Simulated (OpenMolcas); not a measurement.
## Multiconfigurational calculation, with input and output: V³⁺

System: V³⁺, among 6 point charges of −1 e at 1.67 Å, tetragonal octahedron (D4h), axial distortion 1.06, whose field is part of the energies.
Method: state-averaged SS-CASPT2, IPEA shift 0.25, imaginary shift 0.1 hartree, closed shells 3s 3p correlated, active space 2 electrons in the shell 3d, basis ANO-RCC-VDZP, DKH2 scalar Hamiltonian, spin-orbit coupling by RASSI with atomic mean-field integrals (OpenMolcas).

**Input**
```
&GATEWAY
Coord
1

V 0.0 0.0 0.0
Basis=ANO-RCC-VDZP
Group=XYZ
NoMove
AngMom=0.0 0.0 0.0
AMFI
XField
3 Angstrom 0
1.670000 0.000000 0.000000 -1.000000
0.000000 1.670000 0.000000 -1.000000
0.000000 0.000000 1.770200 -1.000000
&SEWARD
&RASSCF
FileOrb=start.orb
Symmetry=1
Spin=3
nActEl=2 0 0
Inactive=3 6
Ras2=5 0
CIRoot=10 10 1
SDav=10
CIMx=300
Iter=120 100
PrWF=0.3
OrbListing=Nothing
MaxOrb=0
>>> COPY $Project.JobIph JOB001
&RASSCF
FileOrb=start.orb
Symmetry=1
Spin=1
nActEl=2 0 0
Inactive=3 6
Ras2=5 0
CIRoot=15 15 1
SDav=15
CIMx=300
Iter=120 100
PrWF=0.3
OrbListing=Nothing
MaxOrb=0
>>> COPY $Project.JobIph JOB002
&RASSI
NrOfJobIphs=2 10 15
1 2 3 4 5 6 7 8 9 10
1 2 3 4 5 6 7 8 9 10 11 12 13 14 15
IphNames
JOB001
JOB002
EJob
SpinOrbit
DIPRint=1.0
SOCoupling=1000.0
Subsets=2
Property=9
'ANGMOM' 1 'ANGMOM' 2 'ANGMOM' 3 'MLTPL  1' 1 'MLTPL  1' 2 'MLTPL  1' 3
'AMFI' 1 'AMFI' 2 'AMFI' 3
SOProperty=3
'ANGMOM' 1 'ANGMOM' 2 'ANGMOM' 3
>>> COPY JOB001 $Project.JobIph
&CASPT2
Multistate=10 1 2 3 4 5 6 7 8 9 10
NoMult
Frozen=2 3
IPEA=0.25
Imaginary=0.1
MaxIter=60
WThr=0.0 0.3 0.05
PrWF=0.5
NoMix
>>> COPY JOB002 $Project.JobIph
&CASPT2
Multistate=15 1 2 3 4 5 6 7 8 9 10 11 12 13 14 15
NoMult
Frozen=2 3
IPEA=0.25
Imaginary=0.1
MaxIter=60
WThr=0.0 0.3 0.05
PrWF=0.5
NoMix
```

The file start.orb holds starting orbitals from an earlier step. A driver script formed the levels outside the program, from RASSI's spin-orbit matrix and the CASPT2 energies (for multi-state variants, the effective Hamiltonian), averaged over the components of each term or state. The log and the time are those of the CASPT2 step.

Hardware: 1 thread of Arm Neoverse V2, 24 GiB of memory available, shared host.

Run as:
```bash
OMP_NUM_THREADS=1 MOLCAS_MEM=1689 MOLCAS_PROJECT=a pymolcas a.inp > a.log  # once for each step of the input, in one work folder
```

**The program's output (extracts)**
```
--- CASPT2 ---
Orbital specifications:
      -----------------------

      Symmetry species                           1   2
                                                ag  au
      Frozen orbitals                            2   3
      Inactive orbitals                          1   3
      Active orbitals                            5   0
      Secondary orbitals                         7  13
      Deleted orbitals                           0   0
      Number of basis functions                 15  19
Type of calculation                        SS-CASPT2
      Fock operator                              state-specific
      IPEA shift                                 0.25
      Real shift                                 0.00
      Imaginary shift                            0.10
      The input orbitals will be transformed to quasi-canonical
Reference energy:        -951.9990018893
      E2 (Non-variational):      -0.2112469054
      Shift correction:          -0.0000845684
      E2 (Variational):          -0.2113314738
      Total energy:            -952.2103333631
      Residual norm:              0.0000003050
      Reference weight:           0.96190
      Contributions to the CASPT2 correlation energy
      Active & Virtual Only:         -0.0039582783
      One Inactive Excited:          -0.0715733575
      Two Inactive Excited:          -0.1357152696
Reference energy:        -951.9963273325
      E2 (Non-variational):      -0.2100541718
      Shift correction:          -0.0000827365
      E2 (Variational):          -0.2101369083
      Total energy:            -952.2064642407
      Residual norm:              0.0000002906
      Reference weight:           0.96234
      Contributions to the CASPT2 correlation energy
      Active & Virtual Only:         -0.0038685823
      One Inactive Excited:          -0.0710058881
      Two Inactive Excited:          -0.1351797013
::    CASPT2 Root  1     Total energy:   -952.21033336
::    CASPT2 Root  2     Total energy:   -952.20646424
::    CASPT2 Root  3     Total energy:   -952.20646425
::    CASPT2 Root  4     Total energy:   -952.18410077
::    CASPT2 Root  5     Total energy:   -952.18200435
::    CASPT2 Root  6     Total energy:   -952.18200435
::    CASPT2 Root  7     Total energy:   -952.15300011
::    CASPT2 Root  8     Total energy:   -952.13005278
::    CASPT2 Root  9     Total energy:   -952.13005276
::    CASPT2 Root 10     Total energy:   -952.11796052
--- CASPT2 ---
Orbital specifications:
      -----------------------

      Symmetry species                           1   2
                                                ag  au
      Frozen orbitals                            2   3
      Inactive orbitals                          1   3
      Active orbitals                            5   0
      Secondary orbitals                         7  13
      Deleted orbitals                           0   0
      Number of basis functions                 15  19
Type of calculation                        SS-CASPT2
      Fock operator                              state-specific
      IPEA shift                                 0.25
      Real shift                                 0.00
      Imaginary shift                            0.10
      The input orbitals will be transformed to quasi-canonical
Reference energy:        -951.9332333659
      E2 (Non-variational):      -0.2226976101
      Shift correction:          -0.0001112245
      E2 (Variational):          -0.2228088346
      Total energy:            -952.1560422005
      Residual norm:              0.0000009955
      Reference weight:           0.95782
      Contributions to the CASPT2 correlation energy
      Active & Virtual Only:         -0.0087518048
      One Inactive Excited:          -0.0722277024
      Two Inactive Excited:          -0.1417181029
Reference energy:        -951.9296527013
      E2 (Non-variational):      -0.2207585067
      Shift correction:          -0.0000978373
      E2 (Variational):          -0.2208563440
      Total energy:            -952.1505090453
      Residual norm:              0.0000004307
      Reference weight:           0.95902
      Contributions to the CASPT2 correlation energy
      Active & Virtual Only:         -0.0078017397
      One Inactive Excited:          -0.0727510092
      Two Inactive Excited:          -0.1402057578
::    CASPT2 Root  1     Total energy:   -952.15604220
::    CASPT2 Root  2     Total energy:   -952.15050905
::    CASPT2 Root  3     Total energy:   -952.15185645
::    CASPT2 Root  4     Total energy:   -952.15185648
::    CASPT2 Root  5     Total energy:   -952.14622479
::    CASPT2 Root  6     Total energy:   -952.11122890
::    CASPT2 Root  7     Total energy:   -952.11082750
::    CASPT2 Root  8     Total energy:   -952.11082751
::    CASPT2 Root  9     Total energy:   -952.10324042
::    CASPT2 Root 10     Total energy:   -952.09798393
::    CASPT2 Root 11     Total energy:   -952.09798389
::    CASPT2 Root 12     Total energy:   -952.08631058
::    CASPT2 Root 13     Total energy:   -952.07978147
::    CASPT2 Root 14     Total energy:   -952.07851728
::    CASPT2 Root 15     Total energy:   -951.98149708
```

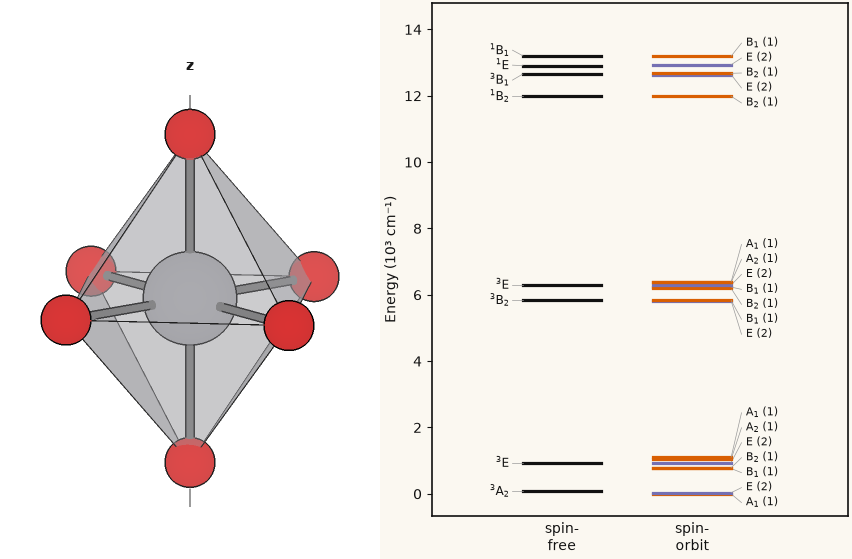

V³⁺ (3d²) among 6 point charges of −1 e at 1.67 Å, arranged as: tetragonal octahedron (D4h), axial distortion 1.06, with its levels. Labels give the representation in O, Td, D4 or D3 as the site allows (double group for half-integer spin) where it could be assigned and, in brackets, the degeneracy; spin-free states, where drawn, share the zero of the spin-orbit levels. The ground level is A₁, non-degenerate, 100 % from states of spin multiplicity 3. The next level lies at 33 cm⁻¹ (E). The lowest spin-free state is ³A₂, from the free-ion F term; of the same spin there follow at 849 cm⁻¹ (³E), 5,760 cm⁻¹ (³B₂) and 6,220 cm⁻¹ (³E) above it.

**Key numbers**

| quantity | value |
| --- | --- |
| outcome | converged |
| energy of the lowest spin-free term | −952.21033 hartree |
| energy of the lowest spin-orbit level | −952.21067 hartree |
| CASPT2 correlation energy | −0.2113 hartree |
| largest spread among components of a term | 0.0 cm⁻¹ |
| lowest reference weight | 0.948 |
| wall time | 1.5 s |

**Notes**

Caveats: point charges lack covalency, field too small at true ligand charges.
